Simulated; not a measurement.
Band-structure calculation of NbMoS4

NbMoS4 (P-6m2, 6 atoms in the cell), computed with DFT PBE, scalar-relativistic, plane waves, PAW, no spin polarisation.

The structure was made by a generator, so it may or may not be a known phase. Figures and captions count atoms from 1; the log counts them from 0 in places.

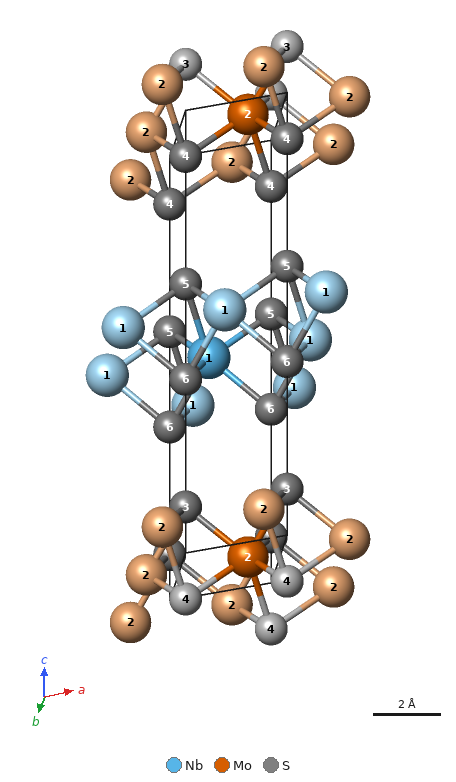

*The input geometry (ball-and-stick view of the cell of the calculation, seen at an oblique angle; neighbours outside the cell are drawn fainter; atoms are numbered from 1 in the order of the input).*

Near neighbours in the crystal (not all of them lie inside the picture): Nb has 6 S at 2.47 Å; Mo has 6 S at 2.43 Å; S has 3 Mo at 2.43 Å; S has 3 Nb at 2.47 Å.

The input
```yaml
crystal:
  lattice:
    - [3.267560644, 0.0, 0.0]
    - [-1.633780322, 2.8297905261, 0.0]
    - [0.0, 0.0, 14.7580316487]
  atoms:
    - { symbol: Nb, position: [0.3333333333, 0.6666666667, 0.5] }
    - { symbol: Mo, position: [0.6666666667, 0.3333333333, 0.0] }
    - { symbol: S, position: [0.0, 0.0, 0.1040618686] }
    - { symbol: S, position: [0.0, 0.0, 0.8959381314] }
    - { symbol: S, position: [0.0, 0.0, 0.6076399243] }
    - { symbol: S, position: [0.0, 0.0, 0.3923600757] }
basis:
  ecutwfc: 420
kpoints:
  mp_grid: { grid: [12, 12, 4] }
  band_path:
    path:
      - [[0.0, 0.0, 0.0], [0.5, 0.0, 0.0], [0.33333333, 0.33333333, 0.0], [0.0, 0.0, 0.0], [0.0, 0.0, 0.5], [0.5, 0.0, 0.5], [0.33333333, 0.33333333, 0.5], [0.0, 0.0, 0.5]]
      - [[0.5, 0.0, 0.5], [0.5, 0.0, 0.0]]
      - [[0.33333333, 0.33333333, 0.5], [0.33333333, 0.33333333, 0.0]]
    npoints: 14
hamiltonian:
  xc: pbe
scf:
  occupations: { method: gaussian, width: 0.1 }
  n_extra_bands: 15
output:
  forces: true
  stress: true
  eigenvalues: true
  populations: true
  dos: { projected: true, de: 0.02, nscf_kmesh: { grid: [15, 15, 5] } }
  bader: true
  write_density: true
  write_potential: true
  elf: true
  volumetric_format: npy
```

Run on 1 thread of Intel Xeon @ 2.50GHz (Skylake/Cascade Lake), 128 GiB of memory available, shared host.

Run as:
```bash
dft run input.yaml --threads 1 --pin off --max-ram 2560MiB --backend cpu --events-out ev --progress --plain --runs-dir out
```

Output
```
scf.n_extra_bands = 15 over 26 filled bands (N_el = 51.0): the run solves 41 bands
Engine: dft, x86_64-unknown-linux-gnu
Pseudopotentials: kind: paw
Pseudopotential: Nb, paw, valence charge 13, recommended cutoff 420 eV (normal), Nb.paw
Pseudopotential: Mo, paw, valence charge 14, recommended cutoff 420 eV (normal), Mo.paw
Pseudopotential: S, paw, valence charge 6, recommended cutoff 420 eV (normal), S.paw
Functional definition: PBE
  parameter kappa = 0.804
  parameter beta = 0.06672455060314922
  exchange = pbe_x(kappa = kappa, mu = beta*pi^2/3)
  correlation = pbe_c(beta = beta)
Crystal: 6 atoms, lattice volume = 136.460 Å³
Basis set: ecut = 420 eV, 2725 PW (Γ), exchange–correlation on 48×48×200 points (8 copies of the dense FFT grid, shifted against one another)
Bands: 41, of which v1, the nominal top of the filled ones, is band 26 counted from 1 (25 counted from 0)
Symmetry: 12 space group operations
Space group: P-6m2 (ITA 187), of the structure as read, at distance tolerance 5.1e-5 Å
k-points: 57 of 576 (time reversal used)
Non-local potential: Nb, projectors of the file, l = 0: 3, l = 1: 2, l = 2: 2, l = 3: 1
Non-local potential: Mo, projectors of the file, l = 0: 3, l = 1: 2, l = 2: 2, l = 3: 1
Non-local potential: S, projectors of the file, l = 0: 2, l = 1: 2, l = 2: 2
PAW form: soft (Blöchl's): semilocal exchange-correlation on the pseudo side does not see the compensation charge
PAW one-centre angular grid: Nb, 590 points (default); XC on 64 Gauss nodes
PAW one-centre angular grid: Mo, 590 points (default); XC on 64 Gauss nodes
PAW one-centre angular grid: S, 110 points (default); XC on 64 Gauss nodes
Initial density: superposition of atomic densities (neutral atoms: chi_scale 0, normalization atom), corrected by the library's trained network
Initial wavefunctions: pseudopotential atomic-orbital guess
Functional: x = pbe(κ = 0.804, μ = 0.2195149727645171), c = pbe(β = 0.06672455060314922)
SCF iter   1: F=—  HF=-13122.293792 eV  |F-HF|=—  |Δ(HF+E_count)|=         —  Δρ=4.58e-3  dr2=4.28e-2  ethr=1.77e-3  ⟨swp⟩=7.7  Hψ=11923  notcnv=0  defer=93
preconditioner: auto → LDOS  [metal: Δε(μ)=0.089 eV  Ē_g=10.390 eV  σ=0.100 eV  W_gap=0.44  n_scr=28 (ndim 8)  ℏωp=18.8 eV  f_vac=0.182  D(μ)=2.46/eV (n_scr^D=8)  β→1.0]
SCF iter   2: F=—  HF=-13122.337989 eV  |F-HF|=—  |Δ(HF+E_count)|=   4.42e-2  Δρ=7.18e-3  dr2=9.03e-1  ethr=8.40e-5  ⟨swp⟩=2.6  Hψ=3685  notcnv=0  defer=389
SCF iter   3: F=—  HF=-13122.303476 eV  |F-HF|=—  |Δ(HF+E_count)|=   3.45e-2  Δρ=1.37e-3  dr2=1.24e-2  ethr=8.40e-5  ⟨swp⟩=2.0  Hψ=2760  notcnv=0  defer=389
SCF iter   4: F=—  HF=-13122.303674 eV  |F-HF|=—  |Δ(HF+E_count)|=   1.99e-4  Δρ=1.24e-3  dr2=1.03e-2  ethr=2.43e-5  ⟨swp⟩=1.5  Hψ=2855  notcnv=0  defer=356
SCF iter   5: F=—  HF=-13122.302432 eV  |F-HF|=—  |Δ(HF+E_count)|=   1.24e-3  Δρ=8.91e-4  dr2=7.01e-3  ethr=2.01e-5  ⟨swp⟩=2.0  Hψ=2456  notcnv=0  defer=356
SCF iter   6: F=—  HF=-13122.301833 eV  |F-HF|=—  |Δ(HF+E_count)|=   5.99e-4  Δρ=3.77e-4  dr2=2.42e-3  ethr=1.37e-5  ⟨swp⟩=1.0  Hψ=1935  notcnv=0  defer=356
SCF iter   7: F=—  HF=-13122.301540 eV  |F-HF|=—  |Δ(HF+E_count)|=   2.93e-4  Δρ=9.27e-5  dr2=5.85e-5  ethr=4.74e-6  ⟨swp⟩=1.1  Hψ=1939  notcnv=0  defer=356
SCF iter   8: F=—  HF=-13122.301473 eV  |F-HF|=—  |Δ(HF+E_count)|=   6.68e-5  Δρ=7.63e-5  dr2=1.38e-4  ethr=1.15e-7  ⟨swp⟩=2.0  Hψ=2590  notcnv=0  defer=357
SCF iter   9: F=—  HF=-13122.301462 eV  |F-HF|=—  |Δ(HF+E_count)|=   1.16e-5  Δρ=1.47e-5  dr2=3.71e-6  ethr=1.15e-7  ⟨swp⟩=1.1  Hψ=1943  notcnv=0  defer=357
SCF iter  10: F=—  HF=-13122.301461 eV  |F-HF|=—  |Δ(HF+E_count)|=   2.75e-7  Δρ=5.79e-6  dr2=3.78e-7  ethr=7.27e-9  ⟨swp⟩=1.3  Hψ=1973  notcnv=0  defer=357
SCF iter  11: F=-13122.301461 eV  HF=-13122.301461 eV  |F-HF|=2.73e-10  |Δ(HF+E_count)|=   3.74e-8  Δρ=1.13e-6  dr2=1.53e-9  ethr=1.96e-10  ⟨swp⟩=16.5  Hψ=17337  notcnv=0
SCF 1 converged in 11 iterations: F = -13122.301461 eV  dr2 = 1.53e-9
  greatest PAW one-centre occupation: 0.998 electrons in one spin orbital (limit 2), on the Mo atom at site 1 (counted from 0), in its partial waves of l = 0
```

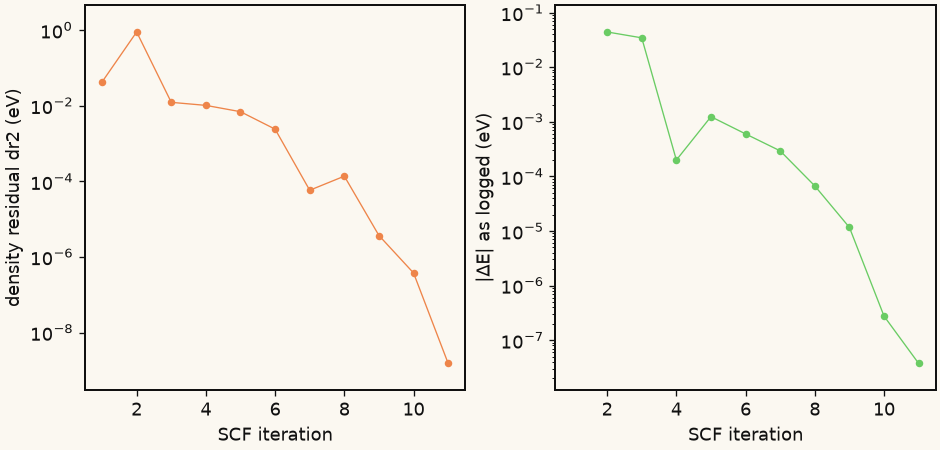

*Convergence of the self-consistent field: density residual dr2 and size of the energy change against the SCF iteration.*

The residual falls unevenly and jumps up by a factor of two or more 2 times on the way down.

```
NSCF: frozen V_eff on 129 k-points
NSCF: frozen V_eff on 81 k-points
SCF converged after 11 iterations
Free energy (F): -13122.301461 eV
Harris-Foulkes:  -13122.301461 eV  (|F-HF|=2.73e-10)
Internal energy: -13122.287839 eV  (E = F + TS)
E sigma→0 (E₀):  -13122.294650 eV
Entropy (-TS):   -0.013622 eV (-2.270 meV/atom)
Fermi energy:    6.981263 eV
--- Per-component energies (eV) ---
  E_band       = -451.454828
  E_kinetic    = 1261.914470
  E_local      = -5279.719012  (includes V_loc(G=0)·N_el)
  E_nonlocal   = 374.214261
  E_hartree    = 2126.931842
  E_xc         = -747.692266
  E_vxc        = -791.982780  (∫ρ·V_xc dr)
  E_paw        = -8674.804082  (= ΣΔE_a)
  E_vpaw       = -269.745633  (= ΣTr[D̂ρ^β])
  E_aug_tail   = 0.000058  (compensation charges beyond the density's cutoff)
  E_ewald      = -2183.133109
  E_smearing   = -0.013622  (= −TS)
  E_closure    = 0.000000  (closes the sum)
  Σ components = -13122.301461   (vs F -13122.301461, Δ=0.00e0)
--- Forces (eV/Å), atoms counted from 1 ---
  atom   1  Nb     0.00000000    -0.00000000     0.00000000
  atom   2  Mo    -0.00000000     0.00000000     0.00000000
  atom   3  S     -0.00000000     0.00000000    -0.00170159
  atom   4  S      0.00000000     0.00000000     0.00170159
  atom   5  S      0.00000000    -0.00000000     0.00267898
  atom   6  S     -0.00000000    -0.00000000    -0.00267898
  max |Σ_I F_I| component: 4.16e-17 eV/Å
--- Stress (GPa, compression-positive) ---
        0.001087      -0.000000       0.000000
        0.000000       0.001087       0.000000
        0.000000       0.000000       0.005464
  P = ⅓ Tr σ = 0.0025 GPa (0.025 kbar)
--- Band table (eV; the first three rows and the last of 57) ---
  k-point 0: bands = ["-54.2843", "-47.8517", "-28.3709", "-28.2499", "-28.2499", "-23.9865", "-23.7552", "-23.7552", "-7.2052", "-6.6181", "-5.8599", "-5.3662", "1.2789", "1.8365", "3.9157", "3.9157", "4.8391", "4.8391", "4.9979", "4.9979", "4.9987", "5.6583", "5.9064", "5.9064", "6.8942", "7.7583", "9.2397", "9.2397", "9.5522", "9.5522", "10.1316", "10.1316", "10.2414", "10.2414", "12.2943", "12.6639", "13.8484", "14.1306", "15.3486", "15.6542", "17.1651"]
  k-point 1: bands = ["-54.2843", "-47.8517", "-28.3709", "-28.2499", "-28.2499", "-23.9865", "-23.7552", "-23.7552", "-7.2052", "-6.6183", "-5.8594", "-5.3666", "1.2856", "1.8258", "3.9157", "3.9157", "4.8391", "4.8391", "4.9979", "4.9979", "5.0729", "5.5540", "5.9064", "5.9064", "6.9411", "7.7466", "9.2396", "9.2396", "9.5522", "9.5522", "10.1316", "10.1316", "10.2413", "10.2413", "12.3182", "12.6427", "13.8693", "14.0859", "15.3497", "15.6490", "17.1653"]
  k-point 2: bands = ["-54.2843", "-47.8517", "-28.3709", "-28.2499", "-28.2499", "-23.9865", "-23.7552", "-23.7552", "-7.2051", "-6.6186", "-5.8588", "-5.3670", "1.2925", "1.8149", "3.9157", "3.9157", "4.8391", "4.8391", "4.9979", "4.9979", "5.2006", "5.3992", "5.9064", "5.9064", "6.9859", "7.7340", "9.2396", "9.2396", "9.5522", "9.5522", "10.1316", "10.1316", "10.2413", "10.2413", "12.3461", "12.6174", "13.9030", "14.0289", "15.3512", "15.6436", "17.1655"]
  k-point 56: bands = ["-54.2547", "-47.7997", "-28.4660", "-28.4300", "-28.3076", "-24.1001", "-24.0414", "-23.8745", "-5.3635", "-5.1348", "-4.7144", "-4.7079", "1.5115", "2.1082", "2.2930", "2.7716", "2.8807", "3.1507", "3.3537", "3.7422", "3.9733", "4.4742", "4.7501", "5.1499", "6.5901", "7.5940", "7.9970", "9.4403", "9.8583", "10.0027", "10.7580", "11.0972", "11.3372", "12.4568", "13.6564", "14.3277", "14.3937", "14.7088", "16.4677", "16.5390", "16.9886"]
--- Löwdin populations: 6 sites ---
  site symbol       q [e]
     0     Nb     12.6082
     1     Mo     13.6289
     2      S      6.0794
     3      S      6.0794
     4      S      6.1097
     5      S      6.1097
  spilling = 0.007543 (of n_electrons = 51.000000)
--- Bader charges: 6 sites ---
  site symbol  charge [e]  shift [e]
     0     Nb      1.6073     0.0016
     1     Mo      1.2679     0.0016
     2      S     -0.6272     0.0008
     3      S     -0.6272     0.0008
     4      S     -0.8104     0.0008
     5      S     -0.8103     0.0008
  estimated error of the sums over rays = 4.6e-4 e
```

File bader_charges.tsv
```
# site	symbol	x_ang	y_ang	z_ang	partial_charge_e	electrons	volume_ang3	relative_density_drop	shared_charge_e	partial_wave_shift_e
# quadrature_error_electrons = 4.6e-4
0	Nb	0.0000	1.8865	7.3790	1.60727	39.39273	12.58	-	1.60727	0.00159
1	Mo	1.6338	0.9433	0.0000	1.26789	40.73211	13.17	-	1.26789	0.00161
2	S	0.0000	0.0000	1.5357	-0.62723	16.62723	24.87	-	-0.62723	0.00081
3	S	0.0000	0.0000	13.2223	-0.62721	16.62721	24.87	-	-0.62721	0.00081
4	S	0.0000	0.0000	8.9676	-0.81036	16.81036	25.70	-	-0.81036	0.00080
5	S	0.0000	0.0000	5.7905	-0.81035	16.81035	25.70	-	-0.81035	0.00080
```

File populations.tsv
```
# site	symbol	l	j	q
# orbitals = lowdin
# n_electrons = 51.000000
# spilling = 0.007543
0	Nb	0_4S	-	1.944174
0	Nb	0_5S	-	0.552219
0	Nb	1_4P	-	5.992850
0	Nb	2_4D	-	4.118999
1	Mo	0_4S	-	1.970357
1	Mo	0_5S	-	0.519458
1	Mo	1_4P	-	5.993705
1	Mo	2_4D	-	5.145383
2	S	0_3S	-	1.778094
2	S	1_3P	-	4.301259
3	S	0_3S	-	1.778094
3	S	1_3P	-	4.301259
4	S	0_3S	-	1.747085
4	S	1_3P	-	4.362638
5	S	0_3S	-	1.747085
5	S	1_3P	-	4.362638
```

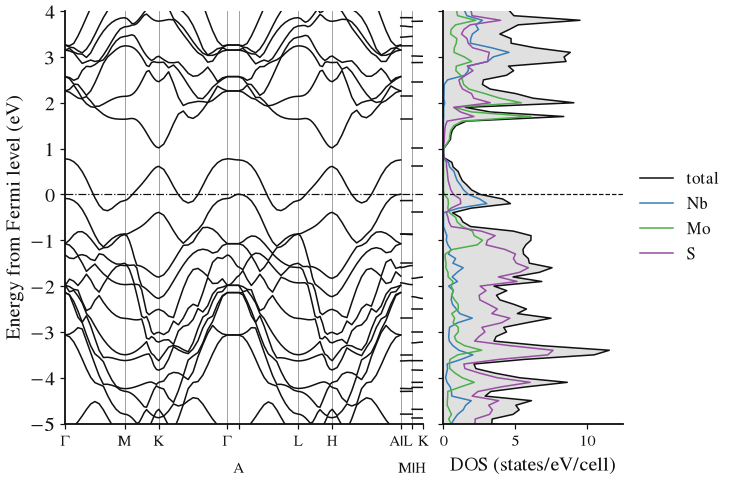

*Band structure along Γ–M–K–Γ–A–L–H–A|L–M|H–K and density of states (projected on Löwdin-orthogonalised atomic shells), with energies from the Fermi level.*

Bands cross the Fermi level: a metal at this level of theory.

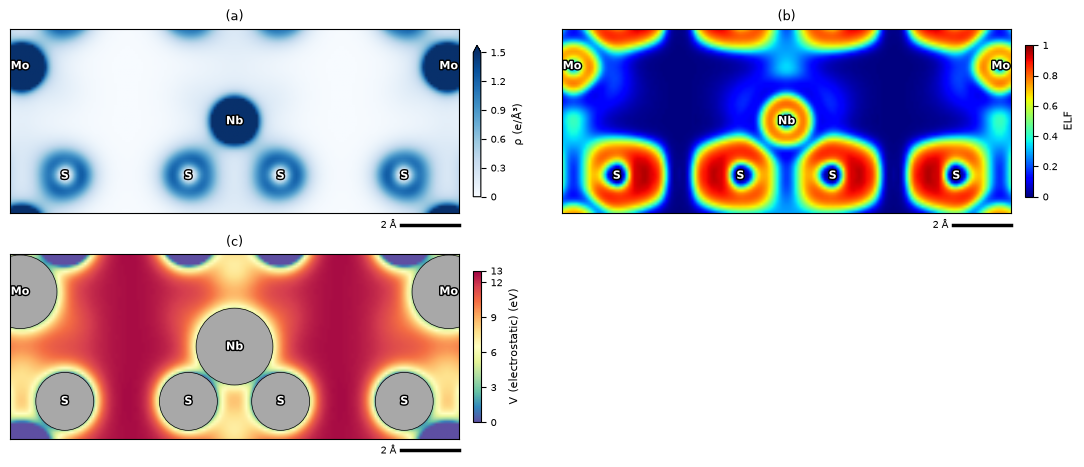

*(a) valence electron density; (b) electron localisation function; (c) electrostatic potential energy of an electron on the (110) plane of the conventional cell. Grey discs, where drawn, cover atomic cores.*

The section cuts through Nb, Mo and S sites. Nb–S (2.47 Å): ρ is about 0.54 e/Å³ halfway; the ELF is about 0.45 at the midpoint. Away from the nuclei the density in this plane falls to 0.003 e/Å³ at its lowest. The strong features right at Nb and Mo lie inside the PAW spheres (semicore, d or f shells) and say nothing about bonding. Outside the cores the potential energy rises away from the atoms and is highest about 2.1 Å from the nearest atoms; outside the discs it spans about 12 eV, and its zero is arbitrary. The fields are those of the smooth PAW valence density.

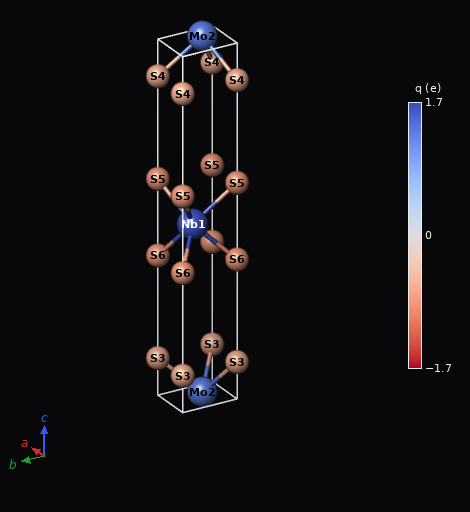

*Bader charges, as the colour of each atom (ball-and-stick view of the cell of the calculation, seen at an oblique angle; atoms are numbered from 1 in the order of the input).*

By element: Nb +1.61, Mo +1.27 and S −0.81 to −0.63 e.

Key numbers

| quantity | value |
| --- | --- |
| outcome | converged |
| space group (tolerance 0.01 Å) | P-6m2 (187) |
| electrons treated | 51 |
| free energy | −13122.3015 eV |
| Fermi energy | 6.981 eV |
| gap on the k-point mesh | none (metallic) |
| pressure | 0.00 GPa |
| largest force (length of the vector) | 0.003 eV/Å |
| wall time | 2.8 min |
| peak memory | 0.76 GiB |

Remarks

The cell holds an odd number of electrons but the run has no spin polarisation, so it comes out as a metal.
